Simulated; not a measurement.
## Geometry relaxation, with input and output: C2H5BO (part 1 of 2)

The run: geometry relaxation of C2H5BO. Method and program: RKS PBE-D4/def2-SVP.

Figures and captions count atoms from 1; the log counts them from 0 in places.

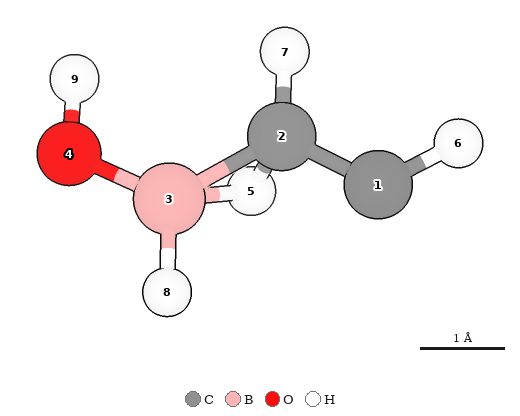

*The starting structure (ball-and-stick view, seen at a tilt; atoms are numbered from 1 in the order of the input).*

Bond lengths as drawn: B–C 1.55 Å, B–H 1.20 to 1.35 Å, B–O 1.36 Å, C–C 1.33 Å, C–H 1.06 to 1.09 Å and H–O 0.96 Å.

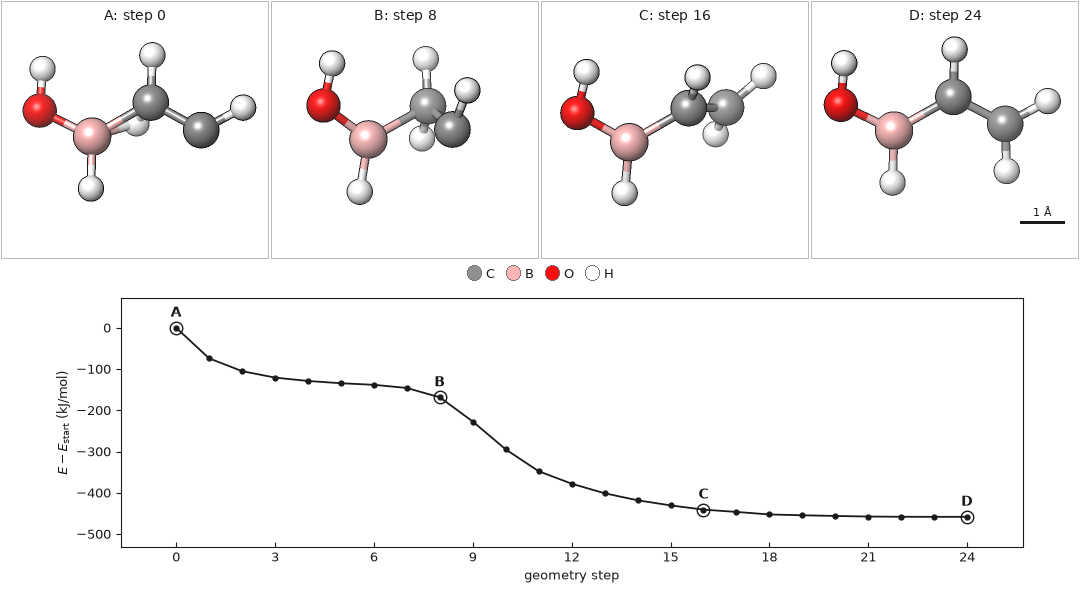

*Frames of the relaxation (ball-and-stick view, seen on its broad side) above the curves, on which the letters mark them (the first geometry is step 0 here and step 1 in the log).*

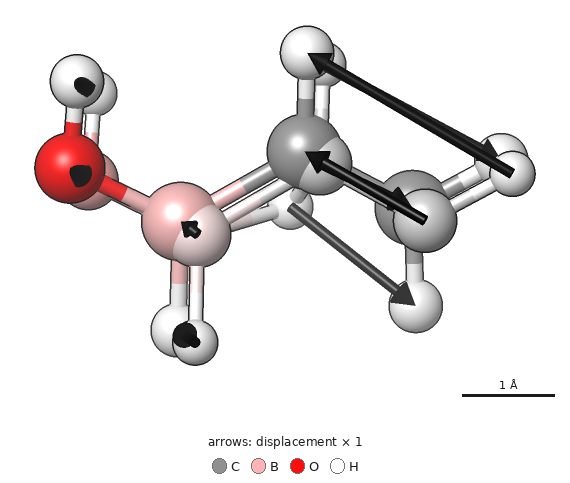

*Start (faint) and end (solid) with the displacements as black arrows, at true length (ball-and-stick view, seen on its broad side). The two geometries are laid on each other by the best rigid fit.*

Over 24 geometry steps the energy falls by 458.3 kJ/mol. Largest force component: 4.6 eV/Å at the start, 0.0058 eV/Å at the end. H6 moves most after the best rigid fit: 2.61 Å. Largest moves by element: H 2.61 Å, C 1.55 Å, O 0.43 Å, B 0.25 Å. Distances before and after: B3–H5 1.353 → 2.760 Å, C2–B3 1.550 → 2.545 Å, C1–B3 2.512 → 1.560 Å, C2–H5 1.060 → 1.104 Å. New bonds form: C1–B3 (2.51 → 1.56 Å). Bonds break: B3–H5 (1.35 → 2.76 Å), C2–B3 (1.55 → 2.54 Å). Among the angles that change: C1–C2–H5 102.0° → 120.7°, H5–C2–H7 109.0° → 116.3°, C2–C1–H6 123.0° → 117.4°. (Atoms are counted from 1 in the order of the input.)

These pictures come from the run below.

Input:
```yaml
crystal:
  periodic: [false, false, false]
  atoms:
    - {symbol: C, position_ang: [1.024746, 1.142703, -0.191264]}
    - {symbol: C, position_ang: [-0.121779, 0.462666, -0.234792]}
    - {symbol: B, position_ang: [-0.223469, -0.969227, 0.349333]}
    - {symbol: O, position_ang: [-1.365156, -1.699517, 0.332434]}
    - {symbol: H, position_ang: [0.145605, -0.384335, -0.813321]}
    - {symbol: H, position_ang: [1.131279, 2.147401, -0.590098]}
    - {symbol: H, position_ang: [-0.983941, 0.949569, -0.694821]}
    - {symbol: H, position_ang: [0.731778, -1.493962, 0.850422]}
    - {symbol: H, position_ang: [-2.105930, -1.243456, -0.076921]}
basis:
  gaussian: {orbitals: def2-SVP}
hamiltonian: {xc: pbe, dispersion: d4}
relax: {f_tol: 0.03, max_steps: 250}
```

Run as:
```bash
dft run in.yaml --threads 2 --pin off --events-out ev --progress --plain --max-ram 4352MiB
```

What the program printed:
```
Functional definition: PBE
  name "PBE"
  cite "Perdew, Burke & Ernzerhof, Phys. Rev. Lett. 77, 3865 (1996) doi:10.1103/PhysRevLett.77.3865"
  parent pbe
  parameter kappa = 0.804
  parameter beta = 0.06672455060314922
  exchange = pbe_x(kappa = kappa, mu = beta*pi^2/3)
  correlation = pbe_c(beta = beta)
903 factors; their error is unknown
mean field evaluation 1: about -4855.8607 eV, gradient 6.2e1 eV
mean field evaluation 2: about -4844.0012 eV, gradient 9.6e1 eV
mean field evaluation 4: about -4864.5918 eV, gradient 7.8e0 eV
mean field evaluation 8: about -4864.7663 eV, gradient 2.9e-1 eV
mean field evaluation 16: about -4864.7327 eV, gradient 5.5e-4 eV
mean field -4864.73270477 eV, -178.7756294662 hartree, gradient 5.6e-5 eV, S^2 0.000000; 1 other end points of the search recorded, 0 dependent functions left out
the calculation of the forces begins
reference -4864.73273416 eV, -178.7756305462 hartree; 15, 15 occupied and 66, 66 virtual orbitals, 903 factors
relax step   1: F+E_penalty+E_count = -4864.85729225 eV  Δ(F+E_penalty+E_count) = +0.000e0 eV  max|allowed force component| = 4.618e0 eV/Å  Δτ_max = 0.0000 Å  (49 SCF iters, accepted)
these checks for a lower state are left out or cut short: starts, cluster_reference, orbital_swaps, neighbouring_geometries, increment
903 factors; their error is unknown
mean field evaluation 32: about -4865.5021 eV, gradient 1.4e-5 eV
mean field -4865.50208678 eV, -178.8039037333 hartree, gradient 1.4e-5 eV, S^2 0.000000; 0 other end points of the search recorded, 0 dependent functions left out
[... from here on the field's lines of each further geometry are left out, up to the last ...]
relax step   2: F+E_penalty+E_count = -4865.62590082 eV  Δ(F+E_penalty+E_count) = -7.686e-1 eV  max|allowed force component| = 1.780e0 eV/Å  Δτ_max = 0.1949 Å  (36 SCF iters, accepted)
relax step   3: F+E_penalty+E_count = -4865.94725763 eV  Δ(F+E_penalty+E_count) = -3.214e-1 eV  max|allowed force component| = 8.780e-1 eV/Å  Δτ_max = 0.1935 Å  (36 SCF iters, accepted)
relax step   4: F+E_penalty+E_count = -4866.10958348 eV  Δ(F+E_penalty+E_count) = -1.623e-1 eV  max|allowed force component| = 4.567e-1 eV/Å  Δτ_max = 0.2000 Å  (36 SCF iters, accepted)
relax step   5: F+E_penalty+E_count = -4866.19405115 eV  Δ(F+E_penalty+E_count) = -8.447e-2 eV  max|allowed force component| = 4.437e-1 eV/Å  Δτ_max = 0.1930 Å  (36 SCF iters, accepted)
relax step   6: F+E_penalty+E_count = -4866.25138463 eV  Δ(F+E_penalty+E_count) = -5.733e-2 eV  max|allowed force component| = 5.912e-1 eV/Å  Δτ_max = 0.1970 Å  (36 SCF iters, accepted)
relax step   7: F+E_penalty+E_count = -4866.29035486 eV  Δ(F+E_penalty+E_count) = -3.897e-2 eV  max|allowed force component| = 8.293e-1 eV/Å  Δτ_max = 0.1595 Å  (30 SCF iters, accepted)
relax step   8: F+E_penalty+E_count = -4866.37041578 eV  Δ(F+E_penalty+E_count) = -8.006e-2 eV  max|allowed force component| = 1.349e0 eV/Å  Δτ_max = 0.1949 Å  (36 SCF iters, accepted)
relax step   9: F+E_penalty+E_count = -4866.60542210 eV  Δ(F+E_penalty+E_count) = -2.350e-1 eV  max|allowed force component| = 2.064e0 eV/Å  Δτ_max = 0.1930 Å  (36 SCF iters, accepted)
relax step  10: F+E_penalty+E_count = -4867.21249038 eV  Δ(F+E_penalty+E_count) = -6.071e-1 eV  max|allowed force component| = 2.492e0 eV/Å  Δτ_max = 0.1943 Å  (35 SCF iters, accepted)
relax step  11: F+E_penalty+E_count = -4867.91336212 eV  Δ(F+E_penalty+E_count) = -7.009e-1 eV  max|allowed force component| = 3.139e0 eV/Å  Δτ_max = 0.1944 Å  (37 SCF iters, accepted)
relax step  12: F+E_penalty+E_count = -4868.46142164 eV  Δ(F+E_penalty+E_count) = -5.481e-1 eV  max|allowed force component| = 1.325e0 eV/Å  Δτ_max = 0.1978 Å  (36 SCF iters, accepted)
relax step  13: F+E_penalty+E_count = -4868.77453459 eV  Δ(F+E_penalty+E_count) = -3.131e-1 eV  max|allowed force component| = 9.634e-1 eV/Å  Δτ_max = 0.1951 Å  (29 SCF iters, accepted)
relax step  14: F+E_penalty+E_count = -4869.01542233 eV  Δ(F+E_penalty+E_count) = -2.409e-1 eV  max|allowed force component| = 7.048e-1 eV/Å  Δτ_max = 0.1955 Å  (28 SCF iters, accepted)
relax step  15: F+E_penalty+E_count = -4869.19127388 eV  Δ(F+E_penalty+E_count) = -1.759e-1 eV  max|allowed force component| = 7.058e-1 eV/Å  Δτ_max = 0.1964 Å  (29 SCF iters, accepted)
relax step  16: F+E_penalty+E_count = -4869.31935033 eV  Δ(F+E_penalty+E_count) = -1.281e-1 eV  max|allowed force component| = 6.335e-1 eV/Å  Δτ_max = 0.2000 Å  (35 SCF iters, accepted)
relax step  17: F+E_penalty+E_count = -4869.42574124 eV  Δ(F+E_penalty+E_count) = -1.064e-1 eV  max|allowed force component| = 5.562e-1 eV/Å  Δτ_max = 0.1913 Å  (29 SCF iters, accepted)
relax step  18: F+E_penalty+E_count = -4869.48409494 eV  Δ(F+E_penalty+E_count) = -5.835e-2 eV  max|allowed force component| = 4.829e-1 eV/Å  Δτ_max = 0.1982 Å  (29 SCF iters, accepted)
relax step  19: F+E_penalty+E_count = -4869.54712179 eV  Δ(F+E_penalty+E_count) = -6.303e-2 eV  max|allowed force component| = 1.813e-1 eV/Å  Δτ_max = 0.2000 Å  (36 SCF iters, accepted)
relax step  20: F+E_penalty+E_count = -4869.56826280 eV  Δ(F+E_penalty+E_count) = -2.114e-2 eV  max|allowed force component| = 4.735e-1 eV/Å  Δτ_max = 0.1984 Å  (34 SCF iters, accepted)
relax step  21: F+E_penalty+E_count = -4869.58492461 eV  Δ(F+E_penalty+E_count) = -1.666e-2 eV  max|allowed force component| = 3.716e-1 eV/Å  Δτ_max = 0.1908 Å  (35 SCF iters, accepted)
relax step  22: F+E_penalty+E_count = -4869.59965165 eV  Δ(F+E_penalty+E_count) = -1.473e-2 eV  max|allowed force component| = 2.224e-1 eV/Å  Δτ_max = 0.0994 Å  (28 SCF iters, accepted)
relax step  23: F+E_penalty+E_count = -4869.60582399 eV  Δ(F+E_penalty+E_count) = -6.172e-3 eV  max|allowed force component| = 8.312e-2 eV/Å  Δτ_max = 0.0534 Å  (30 SCF iters, accepted)
relax step  24: F+E_penalty+E_count = -4869.60688468 eV  Δ(F+E_penalty+E_count) = -1.061e-3 eV  max|allowed force component| = 3.793e-2 eV/Å  Δτ_max = 0.0251 Å  (31 SCF iters, accepted)
the calculation of the forces begins
reference -4869.48105569 eV, -178.9501281437 hartree; 15, 15 occupied and 66, 66 virtual orbitals, 903 factors
relax step  25: F+E_penalty+E_count = -4869.60704084 eV  Δ(F+E_penalty+E_count) = -1.562e-4 eV  max|allowed force component| = 5.828e-3 eV/Å  Δτ_max = 0.0082 Å  (32 SCF iters, accepted)
903 factors; their error is unknown
mean field evaluation 224: about -4869.4810 eV, gradient 5.8e-5 eV
mean field -4869.48102528 eV, -178.9501270261 hartree, gradient 2.0e-5 eV, S^2 0.000000; 1 other end points of the search recorded, 0 dependent functions left out
the calculation of the forces begins
reference -4869.48105569 eV, -178.9501281437 hartree; 15, 15 occupied and 66, 66 virtual orbitals, 903 factors
Total energy: -4869.60707125 eV, -178.9547591302 hartree
Atom 0 at    -0.309131     0.367566    -0.291918 Å, force     0.002683    -0.000118    -0.005828 eV/Å
Atom 1 at     0.386876     0.466887    -1.447119 Å, force    -0.000666     0.000959    -0.000068 eV/Å
Atom 2 at    -0.268885    -0.926297     0.579162 Å, force    -0.000269     0.003729     0.001249 eV/Å
Atom 3 at    -0.961509    -1.070656     1.745241 Å, force    -0.000925    -0.001443     0.003129 eV/Å
Atom 4 at     1.007848    -0.373202    -1.804709 Å, force    -0.000567     0.000078     0.001275 eV/Å
Atom 5 at    -0.915357     1.244111     0.016216 Å, force    -0.001440    -0.001556     0.001100 eV/Å
Atom 6 at     0.373540     1.369957    -2.081955 Å, force     0.000378    -0.001010     0.002090 eV/Å
Atom 7 at     0.401508    -1.890311     0.245770 Å, force    -0.000018    -0.001172    -0.001919 eV/Å
Atom 8 at    -1.481758    -0.276214     1.970284 Å, force     0.000824     0.000533    -0.001029 eV/Å
Dipole moment:    -0.152385     0.392302    -0.050320 e Å
```

Trajectory as extended XYZ (Å, eV, eV/Å), 25 frames, from step=1 to step=25:
```
9
Properties=species:S:1:pos:R:3:forces:R:3 step=1 energy=-4864.85729
C     1.0247    1.1427   -0.1913    4.6185  -0.1108   0.1476
C    -0.1218    0.4627   -0.2348   -2.9225   2.5653   0.4634
B    -0.2235   -0.9692    0.3493   -0.7789  -1.4754   2.5237
O    -1.3652   -1.6995    0.3324    0.2617  -0.3565   0.2153
H     0.1456   -0.3843   -0.8133    1.4334  -1.8005  -3.0555
H     1.1313    2.1474   -0.5901   -0.7867   1.1760   0.4314
H    -0.9839    0.9496   -0.6948   -1.4573  -0.3290  -0.3911
H     0.7318   -1.4940    0.8504    0.2960  -0.0319  -0.0487
H    -2.1059   -1.2435   -0.0769   -0.6641   0.3628  -0.2860
9
Properties=species:S:1:pos:R:3:forces:R:3 step=2 energy=-4865.62590
C     1.1231    1.1103   -0.2984    1.7798   1.1132   0.2036
C    -0.0956    0.4585   -0.2996   -1.0894   1.2724  -0.2362
B    -0.2384   -0.9621    0.3971   -0.1209  -0.5969   0.9709
O    -1.3902   -1.6827    0.3755   -0.0847   0.0832   0.1710
H     0.1674   -0.4517   -0.8794    0.5058  -0.8759  -1.6344
H     1.0801    2.2524   -0.4341   -0.4803  -0.8476   0.3399
H    -1.0222    0.9138   -0.7252   -0.3942  -0.2631   0.1274
H     0.7370   -1.4996    0.8602    0.0765   0.0237   0.0771
H    -2.1280   -1.2270   -0.0651   -0.1924   0.0908  -0.0193
9
Properties=species:S:1:pos:R:3:forces:R:3 step=3 energy=-4865.94726
C     1.1817    1.1103   -0.3042   -0.2040   0.7707   0.2197
C    -0.0579    0.4302   -0.4183    0.0325   0.0727  -0.4060
B    -0.2186   -0.9657    0.3747   -0.2251  -0.1240   0.6437
O    -1.4182   -1.6187    0.4561    0.2212   0.3081  -0.0992
H     0.2172   -0.5115   -1.0367   -0.0778   0.1310  -0.5276
H     0.9744    2.2493   -0.2722    0.0086  -0.8780   0.1011
H    -1.0455    0.8686   -0.7459    0.2424  -0.2492   0.0232
H     0.7458   -1.4821    0.8958   -0.0449  -0.0239  -0.0776
H    -2.1457   -1.1686   -0.0184    0.0470  -0.0074   0.1229
9
Properties=species:S:1:pos:R:3:forces:R:3 step=4 energy=-4866.10958
C     1.1380    1.0839   -0.1929   -0.1278   0.2296  -0.1975
C    -0.0354    0.3722   -0.5672    0.0129   0.2373   0.1663
B    -0.2028   -0.9093    0.3900    0.0278  -0.4567  -0.0351
O    -1.4018   -1.5370    0.5209   -0.0491   0.2596   0.1629
H     0.2737   -0.5440   -1.1779   -0.0833   0.1289  -0.2371
H     0.8750    2.1852   -0.1109   -0.0917  -0.2943   0.1962
H    -1.0370    0.7876   -0.8669    0.2341  -0.0719  -0.2590
H     0.7668   -1.4651    0.8363    0.0838  -0.0252   0.1681
H    -2.1434   -1.0617    0.0995   -0.0067  -0.0072   0.0351
9
Properties=species:S:1:pos:R:3:forces:R:3 step=5 energy=-4866.19405
C     1.1173    1.0780   -0.2022   -0.2658   0.0516   0.2000
C    -0.0249    0.3434   -0.6305    0.1941   0.2351  -0.1300
B    -0.1757   -0.9313    0.3555   -0.1834  -0.0722   0.4437
O    -1.4067   -1.4642    0.6138    0.2963   0.1452  -0.1725
H     0.2924   -0.5296   -1.2846    0.0650  -0.1272  -0.2431
H     0.7823    2.1332    0.0503   -0.0264  -0.2674  -0.1030
H    -1.0010    0.7546   -0.9945    0.0103  -0.0245   0.0671
H     0.7880   -1.4748    0.8561   -0.0992   0.0206  -0.1491
H    -2.1386   -0.9975    0.1670    0.0090   0.0389   0.0868
9
Properties=species:S:1:pos:R:3:forces:R:3 step=6 energy=-4866.25138
C     1.0651    1.0551   -0.1210   -0.5912  -0.3787  -0.2105
C     0.0020    0.2970   -0.7286    0.4740   0.5684   0.2278
B    -0.1543   -0.9145    0.3475   -0.1841  -0.0718   0.1706
O    -1.3927   -1.3842    0.6708    0.1308   0.2139  -0.0952
H     0.3664   -0.5444   -1.3958    0.0874   0.0043  -0.0026
H     0.6453    2.0648    0.1741   -0.0586  -0.2043  -0.1009
H    -0.9728    0.6939   -1.1072    0.0100   0.0060  -0.0090
H     0.8034   -1.4895    0.8040   -0.0013  -0.0814  -0.0474
H    -2.1293   -0.8664    0.2872    0.1329  -0.0563   0.0673
```

Time and hardware: the run behind this (9 atoms in its input) needed 31 s (wall time) on 2 threads of Arm Neoverse V1. The host was shared, and the program was a development build.
